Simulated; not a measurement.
# The substitutional impurity Bi_Zn in ZnO (P6_3mc) at charge 0, part 2 of 2

How does the lattice of ZnO (P6_3mc) respond to Bi_Zn at charge 0, and which states lie at the filling edge? The model is a cell of 72 host atoms with 1 Zn taken out and 1 Bi put in.

Plane-wave PAW DFT, r2SCAN; relaxation and single points of a defect supercell.

So far: The structure; Relaxing the atoms, r2SCAN.

**2. Relaxing the atoms, r2SCAN (continued)**

Level of this step: plane-wave PAW DFT, r2SCAN; relaxation of all atoms of a defect supercell; PAW set soft_1.

Step by step:

```csv
step,energy less that of the first step (eV),largest force component (eV/Å)
1,0.0000,4.8810
2,-2.7375,1.1195
3,-3.3702,0.2938
4,-3.3692,0.6483
5,-3.3863,0.0288
6,-3.3868,0.0236
7,-3.3869,0.0019
```

Relaxation step 4 was tried and not accepted.

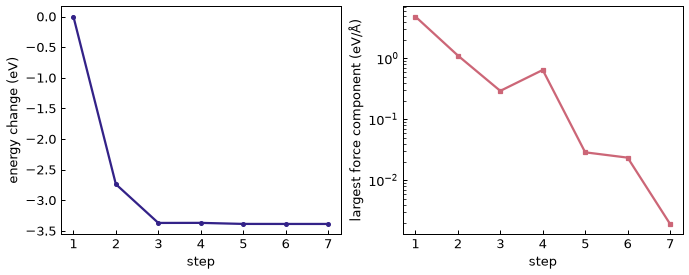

Energy and largest force along the relaxation.

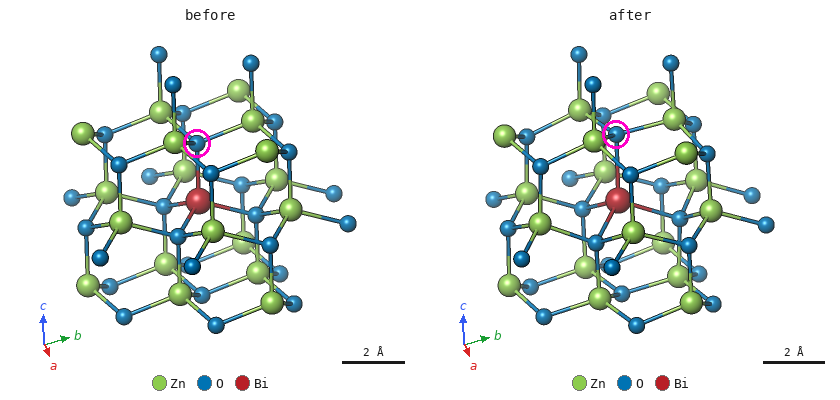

Before and after: the atoms that start within 5 Å of the centre. O40, which moves most, is ringed if it is among them.

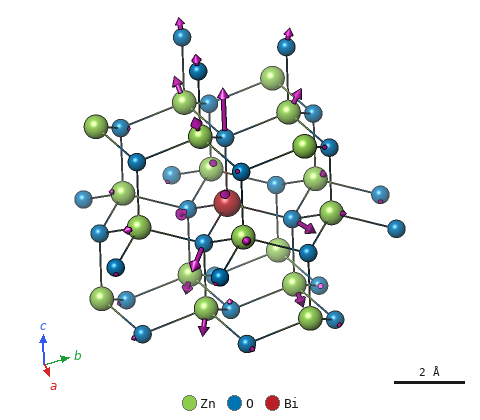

Displacements in the relaxation from the typed sites near the centre, exaggerated, the mean shift taken out; the longest in the cell stands for 0.37 Å.

The atoms that moved most (Å, from the sites as typed, ahead of the random displacement, the mean shift of all atoms taken out):

```
atom      dx      dy      dz  length
 O40  -0.017  -0.002   0.373   0.373
 O35   0.206  -0.116  -0.132   0.271
 O43  -0.018   0.153  -0.112   0.191
 O11  -0.134  -0.051  -0.092   0.171
Zn13  -0.080  -0.040   0.132   0.159
Zn33   0.053  -0.032  -0.142   0.155
Zn37   0.061  -0.037   0.134   0.152
Zn45  -0.005   0.075   0.130   0.150
```

The largest force component ends at 0.0019 eV/Å, within the tolerance of 0.02 eV/Å. The energy fell by 3.39 eV, counted from the randomly displaced start.

Neighbours of Bi38 at the end:

```csv
atom,distance (Å)
O43,2.202
O11,2.203
O35,2.207
O40,2.272
Zn37,3.255
Zn62,3.257
Zn30,3.267
O36,3.269
Zn70,3.275
Zn6,3.295
Zn45,3.304
Zn13,3.326
```

**3. Single point**

Defect states can disperse in a cell of this size, so the energy is taken again at a 2×2×2 shifted mesh, on the relaxed structure. This run also reports how far each state near the gap is spread, and the spin density at the nuclei.

The sampling is now a 2×2×2 shifted mesh.

The input, q0_M1.point/input.yaml:

```yaml
crystal:
  checkpoint: "../q0_M1.relax.run"
  host: checkpoint
basis:
  ecutwfc: 500
  xc_grid: 2
hamiltonian:
  xc: r2scan
  pseudopotentials: { kind: paw, paw: { folder: soft_1 } }
kpoints:
  mp_grid: { grid: [2, 2, 2], shift: [0.5, 0.5, 0.5] }
magnetization:
  spin_polarized: true
  initial_magnetization: 1
  spin_locking: { lock_magnetization: hard }
scf:
  occupations: { method: fermi_dirac, width: 0.01 }
  max_iter: 60
output:
  forces: true
  eigenvalues: true
  charged_corrections:
    epsilon: [5.3, 5.3, 5.34]
    static_epsilon: [10.07, 10.07, 10.93]
    defect_position: [0.444444, 0.555556, 0.500209]
  eigenstates: { localisation: true }
  populations: true
  efg: {}
  band_densities: [{ bands: [v1, v1] }, { bands: [c1, c1] }]
  write_density: true
  write_potential: true
  volumetric_format: npy
  elf: true
checkpoint:
  read: "../q0_M1.relax.run"
  write: "../q0_M1.point.run"
  compress: false
  write_wavefunctions: false
  write_every: 100000
```

Started as:

```sh
$ dft run input.yaml --threads 4 --pin off --max-ram 15073MiB --backend cpu --events-out ev --progress --plain --runs-dir out
```

Numbers of over 12 decimals in the logs are rounded to 6 here.

The program printed:

```text
[...]
crystal.checkpoint: the structure is that of <dir>, a `relax` run, at its step 7: its result, under r2scan at a charge of 0 e; 72 atoms read, 0 with a starting moment; crystal.structure_sha256 for this input is
Bi: output.efg is read without spin–orbit coupling, which moves field gradients at and beside such atoms by some per cent and up to a factor of two; PAW files take it under magnetization.noncollinear and magnetization.spin_orbit
[...]
Crystal: 72 atoms, lattice volume = 850.248 Å³
Basis set: ecut = 500 eV, 21561 PW (Γ), exchange–correlation on 144×144×160 points (8 copies of the dense FFT grid, shifted against one another)
Bands: 398, of which v1, the nominal top of the filled ones, is band 326 counted from 1 (325 counted from 0)
Symmetry: 1 space group operations
[...]
k-points: 4 of 8 (time reversal used)
[...]
Stability of the state it starts from, as read at its close in the collinear treatment: not read, because the mixer in use, unlike msr1, does not test its closes by its own steps (another_mixer); its run was given moments
Starting moments: Σ|m| = 1 μB on 72 of 72 sites; this step starts from the density that it was given
[...]
SCF iter  12: F=-149301.855839 eV  HF=-149301.855839 eV  |F-HF|=2.15e-9  |Δ(HF+E_count)|=   8.27e-9  Δρ=6.40e-7 (↑6.40e-7 ↓6.29e-7)  dr2=8.93e-9  dr2_τ=6.95e-11  dr2_m=7.87e-11  M=1.000 μB ∫|m|=1.031 μB  ethr=3.31e-12  ⟨swp⟩=6.9  Hψ=15919  notcnv=0
SCF 1 converged in 12 iterations: F = -149301.855839 eV  dr2 = 8.93e-9
[...]
this state was not tested for a lower state beside it, because the mixer in use, unlike msr1, does not test its closes by its own steps (another_mixer; see scf.mixing.algorithm and scf.lower_state_search)
SCF converged after 12 iterations
Magnetization: 1.0000 μB (326.0000 up, 325.0000 down)
Absolute magnetization: 1.0435 μB (∫|ρ↑−ρ↓|, with the PAW one-centre terms)
[...]
Per-site moments (μB) at R_I (Å): [(0.00201832, 0.808978), (0.00184156, 0.808606), (0.00964097, 0.807639), [... 69 left out ...]
Free energy (F): -149301.855839 eV
[...]
Internal energy: -149301.855839 eV  (E = F + TS)
E sigma→0 (E₀):  -149301.855839 eV
Fermi energy:    9.644466 (↑ 10.160943, ↓ 8.360335) eV
[...]
--- Forces (eV/Å), atoms counted from 1 ---
  atom   1  Zn     0.00985339    -0.00206552    -0.02761967
  atom   2  Zn     0.02012510     0.00526076    -0.00545797
  [... 3 atoms left out ...]
  atom   6  Zn    -0.00976321    -0.04757345     0.01995640
  [... 4 atoms left out ...]
  atom  11  O      0.12847674    -0.03009150     0.05434830
  [... 2 atoms left out ...]
  atom  14  Zn    -0.01435703     0.02346592     0.02957066
  [... 20 atoms left out ...]
  atom  35  O     -0.07432148     0.01986954     0.03922997
  atom  36  O     -0.00021294    -0.00736078     0.03993082
  [... 1 atom left out ...]
  atom  38  Bi    -0.13001403     0.02244779    -0.08100886
  [... 1 atom left out ...]
  atom  40  O      0.05076815     0.01964158    -0.09674407
  [... 2 atoms left out ...]
  atom  43  O      0.06317917    -0.05282210     0.10347859
  [... 2 atoms left out ...]
  atom  46  Zn    -0.02262147     0.01012299     0.00882536
  [... 23 atoms left out ...]
  atom  70  Zn     0.02958537     0.03250888    -0.01093732
  [... 2 atoms left out ...]
  max |Σ_I F_I| component: 2.54e-2 eV/Å
--- PAW observables at the nuclei: V_zz in 10²¹ V/m², potentials from the cell's mean, atoms counted from 1 ---
  [... 10 lines on atoms farther from the defect left out ...]
  atom   6  Zn V_zz =    +2.137507   η = 0.7387   by run symmetry: allowed
            electrostatic potential = -3946.049921 V   contact ρ = 169866.811629 e/Å³   contact ρ_s (e/Å³): all electrons +0.832180, valence +0.835178
  [... 8 lines on atoms farther from the defect left out ...]
  atom  11  O  V_zz =    -0.454975   η = 0.1768   by run symmetry: allowed
[...]
atom  14  Zn V_zz =    +2.278320   η = 0.7668   by run symmetry: allowed
[...]
atom  35  O  V_zz =    -0.943594   η = 0.2904   by run symmetry: allowed
[...]
atom  36  O  V_zz =    -0.935479   η = 0.3233   by run symmetry: allowed
[...]
atom  38  Bi V_zz =    +4.287944   η = 0.7868   by run symmetry: allowed
[...]
atom  40  O  V_zz =    -2.435140   η = 0.1771   by run symmetry: allowed
[...]
atom  43  O  V_zz =    -0.297348   η = 0.9193   by run symmetry: allowed
[...]
atom  46  Zn V_zz =    +2.287611   η = 0.7890   by run symmetry: allowed
[...]
atom  70  Zn V_zz =    +2.200481   η = 0.7352   by run symmetry: allowed
[...]
--- Band table (eV; the first three rows and the last of 8) ---
[...]
[... further k-points left out ...]
--- Löwdin populations: 72 sites ---
  site symbol       q [e]    m [muB]
     0     Zn     10.5294     0.0164
     1     Zn     10.5308     0.0158
  [... 3 atoms left out ...]
     5     Zn     10.5342     0.0186
  [... 4 atoms left out ...]
    10      O      7.1474     0.0172
  [... 2 atoms left out ...]
    13     Zn     10.5267     0.0129
  [... 20 atoms left out ...]
    34      O      7.1559     0.0195
    35      O      7.3126     0.0094
  [... 1 atom left out ...]
    37     Bi     13.6811     0.0537
  [... 1 atom left out ...]
    39      O      7.1811     0.0198
  [... 2 atoms left out ...]
    42      O      7.1481     0.0173
  [... 2 atoms left out ...]
    45     Zn     10.5268     0.0128
  [... 23 atoms left out ...]
    69     Zn     10.5343     0.0187
  [... 2 atoms left out ...]
  spilling = 0.009098 (of n_electrons = 651.000000)
--- Band densities, each state counted as filled ---
  window                                       electrons  max residual (eV)  cut levels
  bands: [v1, v1]                    1.000000 + 1.000000             1.9e-4           0
  bands: [c1, c1]                    1.000000 + 1.000000             1.9e-4           0
```

Wall time 11 min (4 threads of Arm Neoverse V1, shared host); peak memory 8.4 GiB; 44 min of CPU time.

Reading the cycles: dr2 is the Hartree energy of the density residual (eV), the measure of convergence; HF is the Harris–Foulkes estimate of the energy, which meets the free energy F at convergence.

Under r2SCAN at a 2×2×2 shifted mesh the largest force component on this structure is 0.13 eV/Å, so it isn't at rest in these settings.

States next to the filling edge at the first k-point, on the run's own zero (eigenstates.tsv). The participation number counts the atoms that a state is spread over, of 72; bands count from 0.

```csv
spin,band,energy (eV),occupation,participation,largest share on,share
down,319,6.844,1.00,48.1,O63,0.04
down,320,6.858,1.00,53.7,O15,0.04
down,321,6.863,1.00,53.3,O44,0.04
down,322,6.989,1.00,57.0,O56,0.03
down,323,7.079,1.00,51.7,O55,0.03
down,324,7.273,1.00,9.5,O40,0.18
down,325,9.891,0.00,63.6,Bi38,0.04
down,326,10.555,0.00,39.0,Bi38,0.09
down,327,10.625,0.00,34.8,Bi38,0.11
down,328,11.146,0.00,35.1,Bi38,0.11
down,329,11.207,0.00,31.4,Bi38,0.12
up,320,6.842,1.00,53.9,O15,0.03
up,321,6.846,1.00,53.4,O44,0.04
up,322,6.972,1.00,57.0,O56,0.03
up,323,7.063,1.00,51.6,O55,0.03
up,324,7.234,1.00,9.6,O40,0.18
up,325,9.841,1.00,62.4,Bi38,0.05
up,326,10.517,0.00,39.2,Bi38,0.09
up,327,10.577,0.00,34.0,Bi38,0.11
up,328,11.098,0.00,31.3,Bi38,0.13
up,329,11.166,0.00,36.6,Bi38,0.11
up,330,11.301,0.00,24.9,Bi38,0.16
```

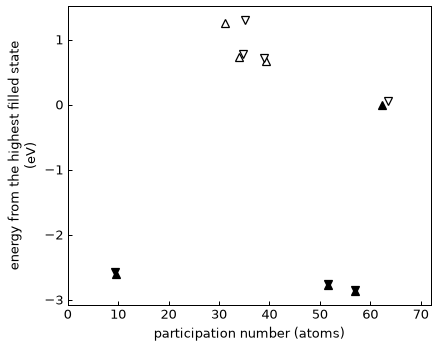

States next to the filling edge at the first k-point: energy against spread. Filled marks are occupied, open marks empty; triangles up and down are the spins.

Löwdin populations of the atoms near the centre, and their excess over far atoms of the same element, which can also hold differences between inequivalent host sites (the log counts sites from 0):

| atom | distance from the centre (Å) | electrons | excess |
| --- | --- | --- | --- |
| Bi38 | 0.10 | 13.681 | - |
| O11 | 2.13 | 7.147 | -0.173 |
| O43 | 2.15 | 7.148 | -0.172 |
| O35 | 2.24 | 7.156 | -0.165 |
| O40 | 2.35 | 7.181 | -0.139 |
| O36 | 3.19 | 7.313 | -0.008 |
| Zn6 | 3.28 | 10.534 | 0.003 |
| Zn70 | 3.28 | 10.534 | 0.003 |

The atoms' spheres hold 0.43 of the 1 μB, none over 0.02 μB.

Isotropic hyperfine couplings from the contact spin densities (Fermi contact term with core polarisation, no dipolar part), the largest:

```
atom  isotope  distance from the centre (Å)  contact spin density (e/Å³)  A (MHz)
Bi38    209Bi                          0.10                         8.57    928.2
 O72      17O                          3.77                        0.578    -51.9
  O8      17O                          3.77                        0.564    -50.7
 O24      17O                          5.93                        0.557    -50.0
 O67      17O                          3.77                        0.548    -49.3
  O3      17O                          3.78                        0.546    -49.0
 O55      17O                          6.72                        0.505    -45.3
 O56      17O                          5.93                        0.504    -45.3
 O51      17O                          4.98                        0.472    -42.4
 O71      17O                          5.90                        0.463    -41.6
```

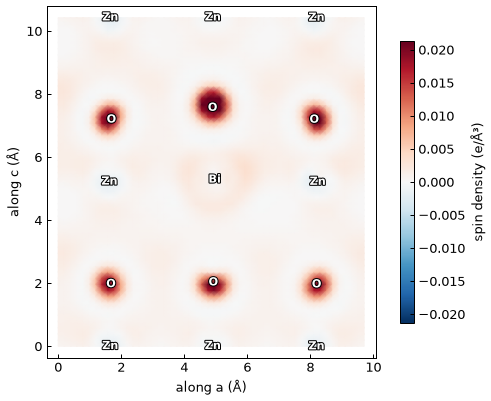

Spin density in the ac plane at fractional y = 0.556, through the centre, with atoms of Zn and O and Bi within 0.45 Å of it.

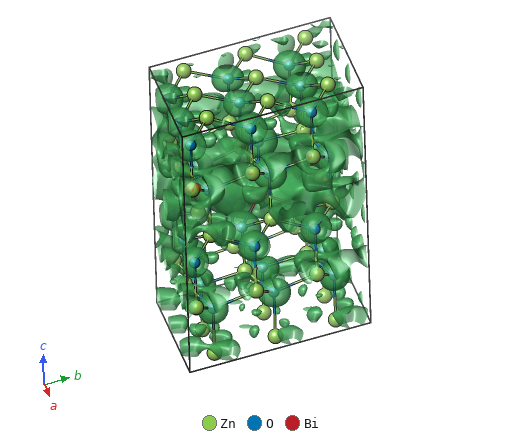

Surfaces of spin density = ±0.0016 e/Å³, which hold about 50 % of the integral of its size. The two colours are the two signs.

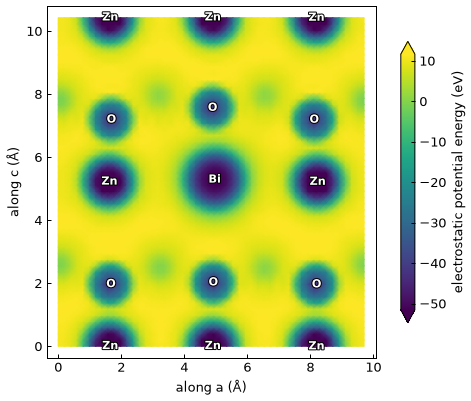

Electrostatic potential energy in the ac plane at fractional y = 0.556, through the centre, with atoms of Zn and O and Bi within 0.45 Å of it. With pseudopotentials it is smooth inside the atoms' cores, unlike the true potential.

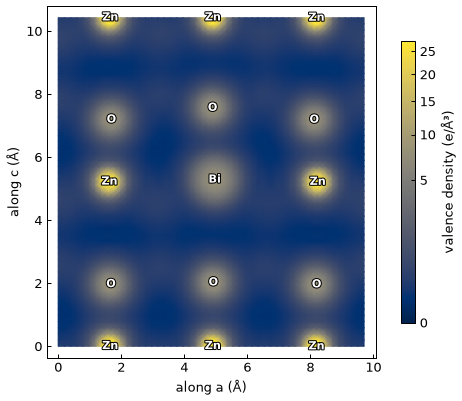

Valence density in the ac plane at fractional y = 0.556, through the centre, with atoms of Zn and O and Bi within 0.45 Å of it. It is the smooth field of the valence electrons, not physical close to the nuclei. The colour scale is stretched toward low values.

**4. What came out**

| Quantity | Value |
| --- | --- |
| charge | 0 |
| total moment | 1.00 μB, locked in the input |
| energy gained in the first finished relaxation of this state as set up | 3.39 eV, from the randomly displaced start |
| largest displacement from the ideal sites | 0.37 Å |
| neighbours of Bi38 | O 2.20, O 2.20, O 2.21, O 2.27, Zn 3.25, Zn 3.26, Zn 3.27, O 3.27, Zn 3.28, Zn 3.30, Zn 3.30 Å |
| move of Bi38 off its site | 0.10 Å |
| states at the filling edge | highest filled above lowest empty |

In words: At charge 0 the cell relaxes by 3.39 eV from its start (a figure that depends in part on that start) in its first finished relaxation; after the last one (r2SCAN) atoms stand up to 0.37 Å from the ideal sites. The energy fell by 3.387 eV from the randomly displaced start; against the sites as typed, O40 ends farthest off, by 0.37 Å, once the mean shift is taken out. Under r2SCAN at a 2×2×2 shifted mesh, the highest filled level lies above the lowest empty one, over k-points or spin channels, under a smearing of 0.01 eV. Under r2SCAN the spin or a carrier reads as spread out; as far as it is, those hyperfine couplings shrink as the cell grows and aren't those of a centre alone. Limits: r2SCAN makes the gap too small and tends to spread out bound carriers; spin–orbit coupling, which can matter with heavy atoms, is left out; force components of up to 0.13 eV/Å remain in a run at the final settings.

[Logs are printed without paths, hosts, clocks, repeated set-up lines and the standing remarks that a program may print on its own settings, such as how far it seeks lower states.]

[Hosts, paths, dates, database ids (printed as entryN), source tags and the programs' standing remarks are cut or masked in the printed files.]

[A defect's name tells the site on which it was built; relaxed atoms can leave that site.]

[For some hosts the program warned that the k-mesh of the response run may be too coarse for force constants and the static dielectric constant; such warnings are not shown here.]
